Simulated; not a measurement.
# Si2Ni: guest atoms put in

The task, for Si2Ni: relax the crystal and put H on empty sites and find the uptake energy and the swelling.

Program: an electronic-structure code. Level of theory: DFT PBE, scalar-relativistic, plane waves, PAW. These are calculated values, not measurements.

## Step 1: The system as given

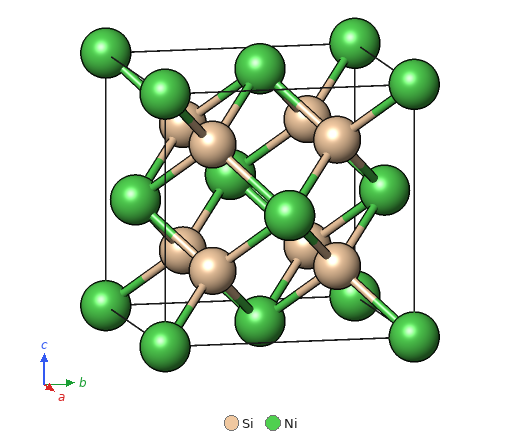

The starting structure, seen slightly off an axis (silicon light orange, nickel green). Atoms on the faces are drawn again on the opposite ones. The cell drawn here is the conventional one.

Coordinates:

```xyz
3
Lattice="0.0000 2.7030 2.7030 2.7030 0.0000 2.7030 2.7030 2.7030 0.0000" Properties=species:S:1:pos:R:3 pbc="T T T"
Si    1.3515    1.3515    1.3515
Si    4.0545    4.0545    4.0545
Ni    0.0000    0.0000    0.0000
```

The structure comes from the Crystallography Open Database.

## Step 2: A first look at the start

The input, input.yaml:

```yaml
crystal:
  lattice:
    - [0.0, 2.703, 2.703]
    - [2.703, 0.0, 2.703]
    - [2.703, 2.703, 0.0]
  atoms:
    - { symbol: Si, position: [0.25, 0.25, 0.25] }
    - { symbol: Si, position: [0.75, 0.75, 0.75] }
    - { symbol: Ni, position: [0.0, 0.0, 0.0], spin: 2.0 }
basis:
  ecutwfc: 420
kpoints:
  mp_grid: { grid: [6, 6, 6] }
hamiltonian:
  xc: pbe
scf:
  occupations: { method: gaussian, width: 0.1 }
  lower_state_search: "off"
output:
  forces: true
  stress: true
  eigenvalues: true
  populations: true
magnetization:
  spin_polarized: true
```

Command:

```bash
$ dft run input.yaml --threads 2 --pin off --max-ram 5120MiB --backend cpu --events-out ev --progress --plain --runs-dir out
```

What it wrote, shortened:

```text
Warning: RAYON_NUM_THREADS=2 ignored (pool sized by the plan → 2); use --threads N
[...]
Pseudopotentials: kind: paw
Pseudopotential: Si, paw, valence charge 4, recommended cutoff 420 eV (normal), Si.paw
Pseudopotential: Ni, paw, valence charge 18, recommended cutoff 420 eV (normal), Ni.paw
Functional definition: PBE
[...]
Crystal: 3 atoms, lattice volume = 39.497 Å³
Basis set: ecut = 420 eV, 749 PW (Γ), exchange–correlation on 54×54×54 points (8 copies of the dense FFT grid, shifted against one another)
Bands: 18, of which v1, the nominal top of the filled ones, is band 13 counted from 1 (12 counted from 0)
Symmetry: 48 space group operations
Space group: Fm-3m (ITA 225), of the structure as read, at distance tolerance 3.4e-5 Å
Magnetic group: BNS 225.116 (UNI 1618), of the structure as read, at distance tolerance 3.4e-5 Å
k-points: 16 of 216
[...]
Starting moments: Σ|m| = 2 μB on 1 of 3 sites
[...]
SCF iter   1: F=—  HF=-7112.510323 eV  |F-HF|=—  |Δ(HF+E_count)|=         —  Δρ=1.59e-1 (↑8.06e-2 ↓1.59e-1)  dr2=3.96e0  dr2_m=5.00e0  M=0.217 μB ∫|m|=0.503 μB  β_m=0.30  ethr=3.10e-3  ⟨swp⟩=5.2  Hψ=2755  notcnv=0
[...]
spin=Collinear: Kerker preconditioning applied to the charge; magnetization (m = ρ↑ − ρ↓) channel mixes plain (no charge-response kernel on spin).
[...]
spin-set hold released at iteration 2 (the charge has settled, or the pull on large starting moments outlasts its swing): the magnetisation degrees of freedom join the quasi-Newton model from the next iteration; the mixer history was flushed
[...]
WARN: the starting moments were not kept: the SCF closed with an absolute magnetisation of 2.1e-6 μB, where they sum to 2 μB in size (1 site). That is at most 0.1 of that sum. Measured as dr2_m measures the in/out step, that magnetisation stands 3.8e-12 eV from none, at or under the [...]
SCF converged after 14 iterations
Magnetization: 0.0000 μB (13.0000 up, 13.0000 down)
Absolute magnetization: 0.0000 μB (∫|ρ↑−ρ↓|, with the PAW one-centre terms)
Spin contamination: 0.0000 ħ² per cell (⟨S²⟩ above its minimum at these occupations)
Per-site moments (μB) at R_I (Å): [(-1.033261177514765e-8, 0.9656074999021018), (-1.033261186035627e-8, 0.9656074999021016), (9.233539878190022e-7, 0.9656074999021016)]
Free energy (F): -7112.392909 eV
[...]
E sigma→0 (E₀):  -7112.389495 eV
Entropy (-TS):   -0.006828 eV (-2.276 meV/atom)
Fermi energy:    13.351058 eV
[...]
--- Forces (eV/Å), atoms counted from 1 ---
  atom   1  Si     0.00000000    -0.00000000    -0.00000000
  atom   2  Si    -0.00000000     0.00000000     0.00000000
  atom   3  Ni    -0.00000000     0.00000000    -0.00000000
[...]
--- Stress (GPa, compression-positive) ---
        3.845417      -0.000000      -0.000000
       -0.000000       3.845417      -0.000000
        0.000000      -0.000000       3.845417
  P = ⅓ Tr σ = 3.8454 GPa (38.454 kbar)
--- Band table (eV; the first three rows and the last of 32) ---
  k-point 0 ↑: bands = ["-91.3125", "-51.7102", "-51.7102", "-51.7102", "-0.5912", "8.0840", "8.0840", "8.0840", "9.7966", "9.7966", "12.9760", "15.0150", "15.0150", "15.0150", "15.5377", "15.5377", "15.5377", "17.9958"]
[...]
--- Löwdin populations: 3 sites ---
  site symbol       q [e]    m [muB]
     0     Si      4.0750     0.0000
     1     Si      4.0750     0.0000
     2     Ni     17.4872     0.0000
  spilling = 0.013952 (of n_electrons = 26.000000)
```

Run time: 2.7 s. Hardware: 2 threads of Arm Neoverse N1, shared host; peak memory 0.29 GiB.

By site:

| atom | Löwdin electrons |
| --- | --- |
| Si1 | 4.08 |
| Si2 | 4.08 |
| Ni3 | 17.49 |

The Löwdin counts miss 0.36 of the 26 electrons, which the atomic orbitals do not span, so they are no charges.

Read-out: pressure 3.8 GPa, largest force 0.00 eV/Å, gap on this mesh none (metal). The gap decides the next run's mesh: 12×12×12 points.

## Step 3: Relaxing cell and atoms

The input, input.yaml:

```yaml
crystal:
  lattice:
    - [0.0, 2.703, 2.703]
    - [2.703, 0.0, 2.703]
    - [2.703, 2.703, 0.0]
  atoms:
    - { symbol: Si, position: [0.25, 0.25, 0.25] }
    - { symbol: Si, position: [0.75, 0.75, 0.75] }
    - { symbol: Ni, position: [0.0, 0.0, 0.0] }
basis:
  ecutwfc: 420
kpoints:
  mp_grid: { grid: [12, 12, 12] }
hamiltonian:
  xc: pbe
scf:
  occupations: { method: gaussian, width: 0.1 }
output:
  forces: true
  stress: true
  eigenvalues: true
  write_density: true
  write_potential: true
  elf: true
  volumetric_format: npy
relax:
  adjacent_minimum: "off"
  f_tol: 0.02
  max_steps: 70
  cell: { stress_tol: 0.1 }
```

Command:

```bash
$ dft run input.yaml --threads 2 --pin off --max-ram 5120MiB --backend cpu --events-out ev --progress --plain --runs-dir out
```

What it wrote:

```text
Warning: RAYON_NUM_THREADS=2 ignored (pool sized by the plan → 2); use --threads N
Engine: dft, aarch64-unknown-linux-gnu
Pseudopotentials: kind: paw
Pseudopotential: Si, paw, valence charge 4, recommended cutoff 420 eV (normal), Si.paw
Pseudopotential: Ni, paw, valence charge 18, recommended cutoff 420 eV (normal), Ni.paw
Functional definition: PBE
  parameter kappa = 0.804
  parameter beta = 0.06672455060314922
  exchange = pbe_x(kappa = kappa, mu = beta*pi^2/3)
  correlation = pbe_c(beta = beta)
Crystal: 3 atoms, lattice volume = 39.497 Å³
Basis set: ecut = 420 eV, 749 PW (Γ), exchange–correlation on 54×54×54 points (8 copies of the dense FFT grid, shifted against one another)
Bands: 17, of which v1, the nominal top of the filled ones, is band 13 counted from 1 (12 counted from 0)
Symmetry: 48 space group operations
Space group: Fm-3m (ITA 225), of the structure as read, at distance tolerance 3.4e-5 Å
k-points: 72 of 1728
Non-local potential: Si, projectors of the file, l = 0: 2, l = 1: 2, l = 2: 2
Non-local potential: Ni, projectors of the file, l = 0: 3, l = 1: 2, l = 2: 3, l = 3: 1
PAW form: soft (Blöchl's): semilocal exchange-correlation on the pseudo side does not see the compensation charge
PAW one-centre angular grid: Si, 110 points (default); XC on 64 Gauss nodes
PAW one-centre angular grid: Ni, 590 points (default); XC on 64 Gauss nodes
Initial density: superposition of atomic densities (neutral atoms: chi_scale 0, normalization atom), corrected by the library's trained network
Initial wavefunctions: pseudopotential atomic-orbital guess
Functional: x = pbe(κ = 0.804, μ = 0.2195149727645171), c = pbe(β = 0.06672455060314922)
SCF iter   1: F=—  HF=-7112.398221 eV  |F-HF|=—  |Δ(HF+E_count)|=         —  Δρ=1.17e-2  dr2=3.83e-2  ethr=1.77e-3  ⟨swp⟩=5.1  Hψ=6255  notcnv=0
preconditioner: auto → Kerker (q_TF=auto, 2.545 Å⁻¹)  [metal: Δε(μ)=0.016 eV  Ē_g=8.221 eV  σ=0.100 eV  W_gap=0.09  n_scr=14 (ndim 8)  ℏωp=25.1 eV  f_vac=0.000  D(μ)=1.04/eV (n_scr^D=8)]
SCF iter   2: F=—  HF=-7112.395191 eV  |F-HF|=—  |Δ(HF+E_count)|=   3.03e-3  Δρ=3.52e-3  dr2=4.51e-3  ethr=1.47e-4  ⟨swp⟩=1.8  Hψ=1901  notcnv=0
SCF iter   3: F=—  HF=-7112.394751 eV  |F-HF|=—  |Δ(HF+E_count)|=   4.39e-4  Δρ=9.54e-4  dr2=4.28e-4  ethr=1.73e-5  ⟨swp⟩=1.0  Hψ=1218  notcnv=0  defer=1
SCF iter   4: F=—  HF=-7112.394757 eV  |F-HF|=—  |Δ(HF+E_count)|=   5.57e-6  Δρ=2.82e-4  dr2=2.89e-5  ethr=1.65e-6  ⟨swp⟩=2.6  Hψ=1875  notcnv=0  defer=1
SCF iter   5: F=—  HF=-7112.394769 eV  |F-HF|=—  |Δ(HF+E_count)|=   1.19e-5  Δρ=8.17e-5  dr2=4.25e-6  ethr=1.11e-7  ⟨swp⟩=2.2  Hψ=1564  notcnv=0  defer=1
SCF iter   6: F=—  HF=-7112.394772 eV  |F-HF|=—  |Δ(HF+E_count)|=   2.69e-6  Δρ=2.08e-5  dr2=3.21e-7  ethr=1.64e-8  ⟨swp⟩=2.2  Hψ=1831  notcnv=0  defer=1
SCF iter   7: F=-7112.394772 eV  HF=-7112.394772 eV  |F-HF|=5.79e-8  |Δ(HF+E_count)|=   8.33e-8  Δρ=1.42e-5  dr2=7.76e-8  ethr=3.85e-10  ⟨swp⟩=9.3  Hψ=8901  notcnv=0
SCF 1 converged in 7 iterations: F = -7112.394772 eV  dr2 = 7.76e-8
relax step   1: F+E_penalty+E_count = -7112.39477164 eV  Δ(F+E_penalty+E_count) = +0.000e0 eV  max|allowed force component| = 3.392e-17 eV/Å  Δτ_max = 0.0000 Å  P = +3.154 GPa  Ω = 39.497 Å³  (7 SCF iters, dr2 threshold 1.00e-7 eV, accepted)
Crystal: 3 atoms, lattice volume = 39.937 Å³
Initial density: handed on by an earlier stage of this run
Initial wavefunctions: those handed on with the density
iter 1 solved again at ethr=3.73e-6 eV; its pass at ethr=3.10e-3 eV (dr2=9.69e-4 eV) is discarded
SCF iter   1: F=—  HF=-7112.401051 eV  |F-HF|=—  |Δ(HF+E_count)|=         —  Δρ=1.83e-3  dr2=8.31e-4  ethr=3.73e-6  ⟨swp⟩=2.2  Hψ=7030  notcnv=0
preconditioner: auto → Kerker (q_TF=auto, 2.540 Å⁻¹)  [metal: Δε(μ)=0.022 eV  Ē_g=8.174 eV  σ=0.100 eV  W_gap=0.13  n_scr=14 (ndim 8)  ℏωp=24.9 eV  f_vac=0.002  D(μ)=1.07/eV (n_scr^D=8)]
SCF iter   2: F=—  HF=-7112.400941 eV  |F-HF|=—  |Δ(HF+E_count)|=   1.10e-4  Δρ=5.73e-4  dr2=1.31e-4  ethr=3.20e-6  ⟨swp⟩=1.1  Hψ=1263  notcnv=0
SCF iter   3: F=—  HF=-7112.400922 eV  |F-HF|=—  |Δ(HF+E_count)|=   1.89e-5  Δρ=2.53e-4  dr2=3.59e-5  ethr=5.02e-7  ⟨swp⟩=1.0  Hψ=1224  notcnv=0
SCF iter   4: F=—  HF=-7112.400922 eV  |F-HF|=—  |Δ(HF+E_count)|=   1.17e-7  Δρ=1.59e-4  dr2=1.08e-5  ethr=1.38e-7  ⟨swp⟩=2.3  Hψ=1885  notcnv=0
SCF iter   5: F=—  HF=-7112.400923 eV  |F-HF|=—  |Δ(HF+E_count)|=   1.17e-6  Δρ=3.91e-5  dr2=4.90e-7  ethr=4.15e-8  ⟨swp⟩=2.6  Hψ=1796  notcnv=0
SCF iter   6: F=-7112.400924 eV  HF=-7112.400924 eV  |F-HF|=1.51e-8  |Δ(HF+E_count)|=   2.19e-7  Δρ=7.80e-6  dr2=3.00e-8  ethr=1.15e-9  ⟨swp⟩=9.2  Hψ=8775  notcnv=0
SCF 2 converged in 6 iterations: F = -7112.400924 eV  dr2 = 3.00e-8
relax step   2: F+E_penalty+E_count = -7112.40092361 eV  Δ(F+E_penalty+E_count) = -6.152e-3 eV  max|allowed force component| = 8.635e-17 eV/Å  Δτ_max = 0.0000 Å  P = +1.444 GPa  Ω = 39.937 Å³  energy of the carried Pulay correction = -1.270e-4 eV  (6 SCF iters, dr2 threshold 3.00e-7 eV, accepted)
Crystal: 3 atoms, lattice volume = 40.316 Å³
iter 1 solved again at ethr=2.71e-6 eV; its pass at ethr=3.10e-3 eV (dr2=7.04e-4 eV) is discarded
SCF iter   1: F=—  HF=-7112.402663 eV  |F-HF|=—  |Δ(HF+E_count)|=         —  Δρ=1.50e-3  dr2=5.65e-4  ethr=2.71e-6  ⟨swp⟩=2.2  Hψ=7032  notcnv=0
preconditioner: auto → Kerker (q_TF=auto, 2.536 Å⁻¹)  [metal: Δε(μ)=0.023 eV  Ē_g=8.106 eV  σ=0.100 eV  W_gap=0.13  n_scr=14 (ndim 8)  ℏωp=24.8 eV  f_vac=0.002  D(μ)=1.10/eV (n_scr^D=8)]
SCF iter   2: F=—  HF=-7112.402590 eV  |F-HF|=—  |Δ(HF+E_count)|=   7.29e-5  Δρ=4.79e-4  dr2=9.52e-5  ethr=2.17e-6  ⟨swp⟩=1.1  Hψ=1251  notcnv=0
SCF iter   3: F=—  HF=-7112.402575 eV  |F-HF|=—  |Δ(HF+E_count)|=   1.52e-5  Δρ=2.13e-4  dr2=2.64e-5  ethr=3.66e-7  ⟨swp⟩=1.0  Hψ=1224  notcnv=0
SCF iter   4: F=—  HF=-7112.402575 eV  |F-HF|=—  |Δ(HF+E_count)|=   2.30e-7  Δρ=1.35e-4  dr2=7.74e-6  ethr=1.02e-7  ⟨swp⟩=2.4  Hψ=1899  notcnv=0
SCF iter   5: F=—  HF=-7112.402576 eV  |F-HF|=—  |Δ(HF+E_count)|=   9.41e-7  Δρ=3.45e-5  dr2=3.88e-7  ethr=2.98e-8  ⟨swp⟩=2.6  Hψ=1793  notcnv=0
SCF iter   6: F=-7112.402577 eV  HF=-7112.402577 eV  |F-HF|=1.09e-8  |Δ(HF+E_count)|=   1.65e-7  Δρ=6.60e-6  dr2=2.14e-8  ethr=1.15e-9  ⟨swp⟩=9.2  Hψ=8664  notcnv=0
SCF 3 converged in 6 iterations: F = -7112.402577 eV  dr2 = 2.14e-8
relax step   3: F+E_penalty+E_count = -7112.40257660 eV  Δ(F+E_penalty+E_count) = -1.653e-3 eV  max|allowed force component| = 3.161e-17 eV/Å  Δτ_max = 0.0000 Å  P = +0.059 GPa  Ω = 40.316 Å³  energy of the carried Pulay correction = -2.353e-4 eV  (6 SCF iters, dr2 threshold 3.00e-7 eV, accepted)
Initial wavefunctions: pseudopotential atomic-orbital guess (no wavefunctions were taken with the density)
iter 1 solved again at ethr=4.58e-7 eV; its pass at ethr=3.10e-3 eV (dr2=1.19e-4 eV) is discarded
SCF iter   1: F=—  HF=-7112.402564 eV  |F-HF|=—  |Δ(HF+E_count)|=         —  Δρ=2.78e-4  dr2=6.73e-7  ethr=4.58e-7  ⟨swp⟩=3.0  Hψ=9322  notcnv=0
preconditioner: auto → Kerker (q_TF=auto, 2.536 Å⁻¹)  [metal: Δε(μ)=0.023 eV  Ē_g=8.106 eV  σ=0.100 eV  W_gap=0.13  n_scr=14 (ndim 8)  ℏωp=24.8 eV  f_vac=0.002  D(μ)=1.11/eV (n_scr^D=8)]
SCF iter   2: F=—  HF=-7112.402755 eV  |F-HF|=—  |Δ(HF+E_count)|=   1.90e-4  Δρ=1.41e-4  dr2=1.80e-7  ethr=2.59e-9  ⟨swp⟩=2.0  Hψ=1876  notcnv=0
SCF iter   3: F=—  HF=-7112.402818 eV  |F-HF|=—  |Δ(HF+E_count)|=   6.33e-5  Δρ=2.19e-6  dr2=2.66e-9  ethr=6.92e-10  ⟨swp⟩=2.0  Hψ=1485  notcnv=0
SCF iter   4: F=—  HF=-7112.402818 eV  |F-HF|=—  |Δ(HF+E_count)|=   4.03e-9  Δρ=1.01e-6  dr2=6.80e-10  ethr=1.02e-11  ⟨swp⟩=2.1  Hψ=1880  notcnv=0
iter 5 did not close the SCF: its close was put off for the readings that it lacked (scf_convergence_deferred on its scf_iter line)
SCF iter   5: F=-7112.402818 eV  HF=-7112.402818 eV  |F-HF|=6.28e-11  |Δ(HF+E_count)|=  5.72e-10  Δρ=4.70e-7  dr2=1.13e-10  ethr=2.61e-12  ⟨swp⟩=2.1  Hψ=1702  notcnv=0
SCF iter   6: F=-7112.402818 eV  HF=-7112.402818 eV  |F-HF|=1.64e-11  |Δ(HF+E_count)|=  8.91e-11  Δρ=2.55e-7  dr2=2.54e-11  ethr=1.00e-12  ⟨swp⟩=4.5  Hψ=6119  notcnv=0
SCF 4 converged in 6 iterations: F = -7112.402818 eV  dr2 = 2.54e-11
relax step   4: F+E_penalty+E_count = -7112.40281792 eV  Δ(F+E_penalty+E_count) = -2.413e-4 eV  max|allowed force component| = 6.091e-17 eV/Å  Δτ_max = 0.0000 Å  P = +0.063 GPa  Ω = 40.316 Å³  stress off target by 6.29e-2 GPa  SCF on the basis re-selected at this cell (its energy is not comparable with the rows above)  (6 SCF iters)
basis re-selected at this cell: Δ(F+E_penalty+E_count) = -2.413e-4 eV, ΔP = +0.004 GPa vs the last step (what re-selecting the basis moved, of the pressure what is left beyond the Pulay correction that the steps carried, after the strain that the cell walked since its last selection, with what the two solves' SCF thresholds leave and, on support functions, any second-order correction that the steps lacked; it is no measure of the basis error at this ecutwfc). This SCF's stress stands 6.29e-2 GPa from its target on what of the cell is left free (relax.cell.stress_tol is 1.00e-1 GPa) and its largest allowed force component is 6.09e-17 eV/Å (relax.f_tol is 2.00e-2 eV/Å): within both
SCF converged after 6 iterations
Free energy (F): -7112.402818 eV
Harris-Foulkes:  -7112.402818 eV  (|F-HF|=1.64e-11)
Internal energy: -7112.397273 eV  (E = F + TS)
E sigma→0 (E₀):  -7112.400046 eV
Entropy (-TS):   -0.005545 eV (-1.848 meV/atom)
Fermi energy:    12.899386 eV
--- Per-component energies (eV) ---
  E_band       = -350.868637
  E_kinetic    = 369.302346
  E_local      = -4932.758385  (includes V_loc(G=0)·N_el)
  E_nonlocal   = 679.580624
  E_hartree    = 2132.377953
  E_xc         = -198.831579
  E_vxc        = -207.899142  (∫ρ·V_xc dr)
  E_paw        = -2651.440374  (= ΣΔE_a)
  E_vpaw       = -523.851027  (= ΣTr[D̂ρ^β])
  E_aug_tail   = 0.000606  (compensation charges beyond the density's cutoff)
  E_ewald      = -2510.628464
  E_smearing   = -0.005545  (= −TS)
  E_closure    = -0.000000  (closes the sum)
  Σ components = -7112.402818   (vs F -7112.402818, Δ=0.00e0)
--- Forces (eV/Å), atoms counted from 1 ---
  atom   1  Si    -0.00000000    -0.00000000     0.00000000
  atom   2  Si    -0.00000000     0.00000000    -0.00000000
  atom   3  Ni     0.00000000     0.00000000     0.00000000
  max |Σ_I F_I| component: 8.33e-17 eV/Å
--- Stress (GPa, compression-positive) ---
        0.062860      -0.000000      -0.000000
       -0.000000       0.062860      -0.000000
        0.000000      -0.000000       0.062860
  P = ⅓ Tr σ = 0.0629 GPa (0.629 kbar)
--- Band table (eV; the first three rows and the last of 72) ---
  k-point 0: bands = ["-91.6133", "-52.0083", "-52.0083", "-52.0083", "-0.7540", "7.8468", "7.8468", "7.8468", "9.5315", "9.5315", "12.4585", "14.6174", "14.6174", "14.6174", "15.2134", "15.2134", "15.2134"]
  k-point 1: bands = ["-91.6133", "-52.0084", "-52.0083", "-52.0083", "-0.6526", "7.6278", "7.8793", "7.8793", "9.5123", "9.5123", "12.3692", "13.6376", "14.1288", "14.1288", "15.6943", "15.6943", "16.3804"]
  k-point 2: bands = ["-91.6133", "-52.0085", "-52.0084", "-52.0084", "-0.3499", "7.0212", "7.9687", "7.9687", "9.4709", "9.4709", "11.5290", "13.4708", "13.4708", "13.5166", "15.8157", "15.8157", "16.8128"]
  k-point 71: bands = ["-91.6133", "-52.0089", "-52.0089", "-52.0086", "4.0923", "4.0923", "5.9615", "6.3432", "9.3052", "9.3052", "9.4398", "9.8563", "10.5766", "15.0998", "15.0998", "17.6085", "18.1385"]
--- Relaxed structure (3 steps of the walk, 3 accepted, 1 SCFs on fresh bases) ---
  F+E_penalty+E_count = -7112.40281792 eV   max|allowed force component| = 6.091e-17 eV/Å   (the final SCF, on the basis selected at the relaxed cell)
  cell:  # Å, volume = 40.3157 Å³
    - [-3.3677224529919293e-34, 2.721539865029845, 2.721539865029845]
    - [2.721539865029845, 1.146458707401508e-34, 2.721539865029845]
    - [2.721539865029845, 2.721539865029845, -1.4569579406560829e-34]
  atoms:
    - { symbol: Si, position: [0.25, 0.25, 0.25] }
    - { symbol: Si, position: [0.7500000000000001, 0.7500000000000001, 0.7500000000000001] }
    - { symbol: Ni, position: [-5.046986227429864e-35, 6.531393941379823e-35, 7.718920112539792e-35] }
```

Run time: 12 s. Hardware: 2 threads of Arm Neoverse N1, shared host; peak memory 0.36 GiB.

The steps of the relaxation:

| step | E - E(step 1) (eV/cell) | largest force component (eV/Å) | pressure (GPa) | volume (Å³) |
| --- | --- | --- | --- | --- |
| 1 | 0.0000 | 0.0000 | 3.15 | 39.50 |
| 2 | -0.0062 | 0.0000 | 1.44 | 39.94 |
| 3 | -0.0078 | 0.0000 | 0.06 | 40.32 |
| 4 | -0.0080 | 0.0000 | 0.06 | 40.32 |

Step 1 is the start. Step 4 repeats the geometry before it on a plane-wave basis chosen anew for that cell, so its energy need not be comparable with the rows above.

Lengths and angles in the start's conventional setting:

|  | before | after | change |
| --- | --- | --- | --- |
| a (Å) | 5.406 | 5.443 | +0.7 % |
| b (Å) | 5.406 | 5.443 | +0.7 % |
| c (Å) | 5.406 | 5.443 | +0.7 % |
| volume (Å³/atom) | 13.17 | 13.44 | +2.1 % |
| shortest distance (Å) | 2.341 | 2.357 | +0.7 % |
| space group (0.01 Å) | Fm-3m | Fm-3m | same |

The run keeps the 48 symmetry operations of the start, so it could not have lowered the symmetry.

The maps below are laid out on this run's own conventional cell (a, b, c = 5.443, 5.443, 5.443 Å).

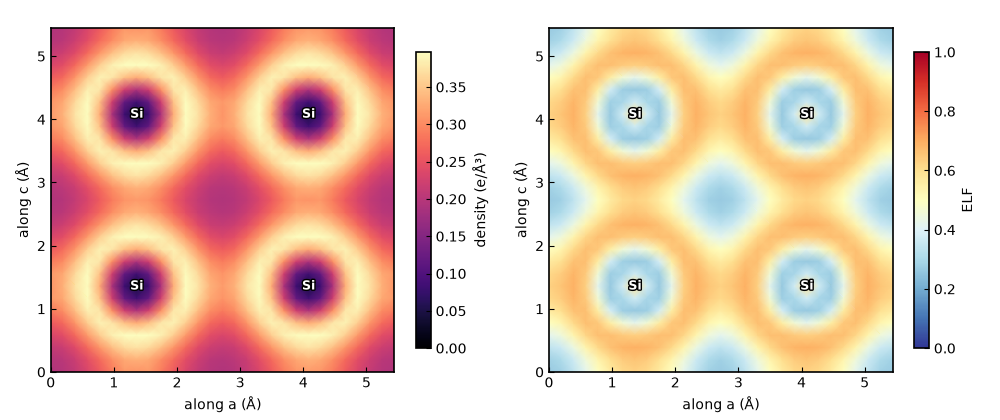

Density (left) and ELF (right) in a lattice plane of the grid's cell (edges 5.44 and 5.44 Å, at 0.250 of the third edge), which holds Si. Only atoms in the plane are labelled. Both are smooth fields of the valence electrons: close to the nuclei they are not physical.

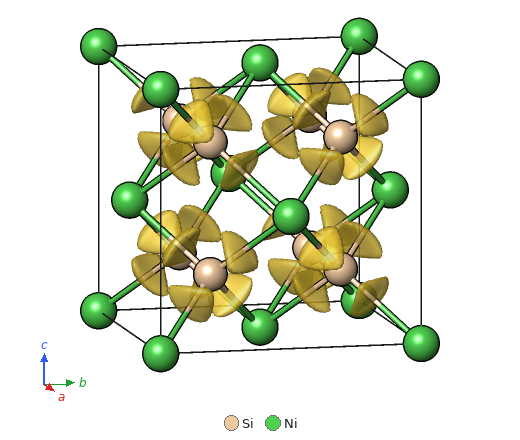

Surface of ELF = 0.71, drawn in one cell.

Outside the cores ELF peaks at 0.77 on the Si–Ni line, 0.9 Å from Si.

(Part 1 of 2 ends here.)
